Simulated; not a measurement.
# TiS2 (P-3m1): phonons and vibrational spectra, part 2 of 2

Wanted: phonon frequencies of TiS2 (P-3m1) and what follows from them.

DFT PBEsol, scalar-relativistic, plane waves, PAW.

So far: The starting structure; Relaxation; Tight relaxation. The relaxed cell has a = 3.352, c = 5.637 Å (conventional setting).

The database entry behind the starting cell is an old determination (1949), so it need not match the best structure at ambient conditions.

### Step 3. Tight relaxation (continued)

Step by step:

| step | energy less that of the first step (eV) | largest force component (eV/Å) | pressure (GPa) | volume (Å³) |
| --- | --- | --- | --- | --- |
| 1 | 0.0000 | 0.0028 | -0.01 | 54.89 |
| 2 | 0.0000 | 0.0013 | -0.01 | 54.88 |
| 3 | 0.0000 | 0.0000 | 0.00 | 54.85 |
| 4* | 0.0000 | 0.0000 | 0.00 | 54.85 |

Relaxation steps marked * repeat the geometry before them on a plane-wave basis chosen anew for their cell, so energy and pressure can jump there.

The run keeps the 12 symmetry operations that it works with, so distortions that break them were not tested.

| conventional cell, symmetrised | before | after | change |
| --- | --- | --- | --- |
| a (Å) | 3.351 | 3.352 | +0.0 % |
| b (Å) | 3.351 | 3.352 | +0.0 % |
| c (Å) | 5.643 | 5.637 | -0.1 % |
| volume (Å³/atom) | 18.30 | 18.28 | -0.1 % |

The relaxed structure:

```xyz
3
Lattice="3.3519 0.0000 0.0000 -1.6759 2.9028 0.0000 0.0000 0.0000 5.6369" Properties=species:S:1:pos:R:3 pbc="T T T"
Ti    0.0000    0.0000    0.0000
S     0.0000    1.9352    1.4239
S     1.6759    0.9676    4.2129
```

Numbers from this step:

```yaml
pressure: -1.86e-4 GPa
volume_per_atom: 18.28 Å³
```

The largest force component left is 0.017 meV/Å and the pressure is 0.000 GPa, within the tolerances set. The cell now holds 18.28 Å³/atom.

### Step 4. Zone-centre response

The zone centre is the only wavevector solved here; it holds the modes that light can see, as far as symmetry allows. No field response is asked, since the mesh shows no gap.

Input file input.yaml:

```yaml
crystal:
  lattice:
    - [3.3518576868, 0.0, 0.0]
    - [-1.6759288434, 2.9027939067, 0.0]
    - [0.0, 0.0, 5.6368533312]
  atoms:
    - { symbol: Ti, position: [0.0, 0.0, 0.0] }
    - { symbol: S, position: [0.3333333333, 0.6666666667, 0.252611945] }
    - { symbol: S, position: [0.6666666667, 0.3333333333, 0.747388055] }
kpoints:
  mp_grid: { grid: [15, 15, 8] }
hamiltonian:
  xc: pbesol
scf:
  occupations: { method: methfessel_paxton, width: 0.15 }
output:
  eigenvalues: true
phonons:
  method: dfpt
```

Run with:

```
$ dft run input.yaml --threads 4 --pin off --max-ram 7168MiB --backend cpu --events-out ev --progress --plain --runs-dir out
```

Numbers of over 12 decimals in the logs are rounded to 6 here.

Output:

```text
[...]
Crystal: 3 atoms, lattice volume = 54.845 Å³
Basis set: ecut = 420 eV, 1099 PW (Γ), exchange–correlation on 48×48×80 points (8 copies of the dense FFT grid, shifted against one another)
Bands: 16, of which v1, the nominal top of the filled ones, is band 12 counted from 1 (11 counted from 0)
Symmetry: 12 space group operations
k-points: 488 of 1800 (irreducible under 2 space group operations, time reversal used)
[...]
SCF iter   1: F=—  HF=-4247.750574 eV  |F-HF|=—  |Δ(HF+E_count)|=         —  Δρ=4.72e-3  dr2=1.29e-2  ethr=1.77e-3  ⟨swp⟩=5.0  Hψ=40258  notcnv=0
[...]
SCF iter  10: F=-4247.746735 eV  HF=-4247.746735 eV  |F-HF|=9.09e-13  |Δ(HF+E_count)|=  5.46e-12  S|Δr|=    0.00e0  Δρ=4.92e-8  dr2=1.96e-12  ethr=1.00e-12  ⟨swp⟩=5.0  Hψ=31333  notcnv=0
SCF 1 converged in 10 iterations: F = -4247.746735 eV  dr2 = 1.96e-12
[...]
DFPT response loops at Γ: preconditioner auto → Kerker (q_TF=auto, 2.377 Å⁻¹) (partly filled bands, converged f_vac=0.004); β = 1.00, the filter's whole step (`scf.mixing.beta` (0.50) is not read by the response loops under this deck's `scf.mixing.preconditioner`; to damp them name `kerker` or `kerker_dos`, under which they read `scf.mixing.beta`, and type it under 1.00, their step now; both keys bind the ground state too); Broyden in place of MSR1
SCF converged after 10 iterations
[...]
Free energy (F): -4247.746735 eV
[...]
Internal energy: -4247.747553 eV  (E = F + TS)
E sigma→0 (E₀):  -4247.746940 eV
Entropy (-TS):   0.000818 eV (0.273 meV/atom)
Fermi energy:    8.314658 eV
[...]
--- Band table (eV; the first three rows and the last of 488) ---
  k-point 0: bands = [... 8 lower, 5.5626, 8.3474, 8.5370, 8.5370, 8.8649, 8.8649, 9.1906, 11.9470]
  k-point 1: bands = [... 8 lower, 5.5695, 7.8896, 8.5059, 8.5059, 8.8624, 8.8624, 9.4412, 11.9981]
  k-point 2: bands = [... 8 lower, 5.5866, 7.0579, 8.4337, 8.4337, 8.8551, 8.8551, 9.7207, 12.1216]
  k-point 487: bands = [... 8 lower, 4.9610, 5.2573, 5.6921, 6.5097, 9.3566, 10.0009, 10.2687, 11.3343]
--- Phonons (Γ-DFPT): 4 representative perturbations + reference, on 488 of 1800 k-points (Σ response iterations 12) ---
  k mesh reduced under 2 symmetry operations, with k and −k counted as one. Each operation leaves every solved perturbation unchanged. A smaller set is not used because it would not reduce the number of displacements times k-points to solve
  ASR residual: 9.228e-6 → 0.000e0 eV/Å²; symmetrization residual: 3.186e-6 eV/Å²
  ASR residual per site (eV/Å²): 4.57e-6 9.23e-6 9.23e-6
  Γ frequencies (cm⁻¹): 0.00 0.00 0.00 178.01 178.01 242.35 242.35 332.65 374.70
  non-analytic LO–TO correction: not included (Born effective charges unavailable; polar crystals: no LO–TO splitting at Γ)
```

Run time: 38 s. Hardware: 4 threads of Arm Neoverse V2, shared host; peak memory 1.5 GiB.

Reading the cycles: dr2 is the Hartree energy of the density residual (eV), the measure of convergence; HF is the Harris–Foulkes estimate of the energy, which meets the free energy F at convergence.

This step gave:

* sum-rule residual before enforcement: 9.23e-6 eV/Å²
* point group: -3m
* highest optical mode at the zone centre (no LO-TO term): 374.7 cm⁻¹
* lowest optical zone-centre mode: 178.0 cm⁻¹

Patterns of degenerate modes are one choice out of their space. Modes at Γ, with each element's share of the kinetic energy:

| mode | frequency (cm⁻¹) | symmetry | Ti % | S % |
| --- | --- | --- | --- | --- |
| 1 | 0.0 | acoustic | 43 | 57 |
| 2 | 0.0 | acoustic | 43 | 57 |
| 3 | 0.0 | acoustic | 43 | 57 |
| 4 | 178.0 | Eu | 57 | 43 |
| 5 | 178.0 | Eu | 57 | 43 |
| 6 | 242.3 | Eg | 0 | 100 |
| 7 | 242.3 | Eg | 0 | 100 |
| 8 | 332.6 | A1g | 0 | 100 |
| 9 | 374.7 | A2u | 57 | 43 |

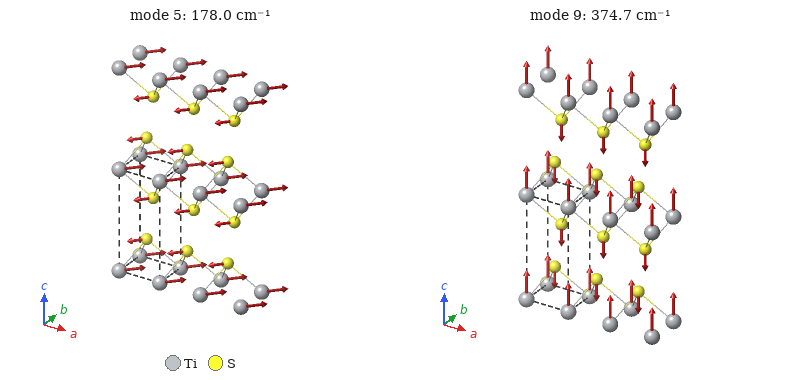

Displacement patterns of modes 5 and 9 at Γ; arrows are exaggerated. Bonds to atoms that aren't drawn are left out. 3×1×2 cells are drawn. Some periodic images of atoms are drawn too.

Before it was imposed, the acoustic sum rule was missed by 9.2e-6 eV/Å². Small misses are needed for a sound result but don't prove that mesh and cutoff are converged. The lowest optical mode is real, 178 cm⁻¹.

### Step 5. Results

```yaml
space_group_after_relaxation_within_0p01_a: P-3m1
volume_per_atom: 18.3 Å³
electronic_character: no gap on this mesh
highest_optical_mode_at_the_zone_centre_no_lo_to_term: 375 cm⁻¹
lowest_optical_zone_centre_mode: 178 cm⁻¹
imaginary_modes_at_gamma_the_only_wavevector_solved: none
```

The structure is stable against zone-centre distortions, since no mode there is imaginary; other wavevectors were not solved, so zone-boundary instabilities are untested. The optical modes at Γ span 178 to 375 cm⁻¹. No dispersion was computed. With no gap, or one that is small against the smearing, the frequencies hang on the k mesh and the smearing, most of all near Kohn anomalies. A semilocal functional can close a gap that the real compound would have, so the metallic treatment may be an artefact of the level. These are harmonic frequencies at zero temperature: anharmonic shifts, linewidths and thermal expansion are left out.

[Logs are printed without paths, hosts, clocks, repeated set-up lines and the standing remarks that a program may print on its own settings, such as how far it seeks lower states.]

[Hosts, paths, dates, database ids (printed as entryN), source tags and the programs' standing remarks are cut or masked in the printed files.]
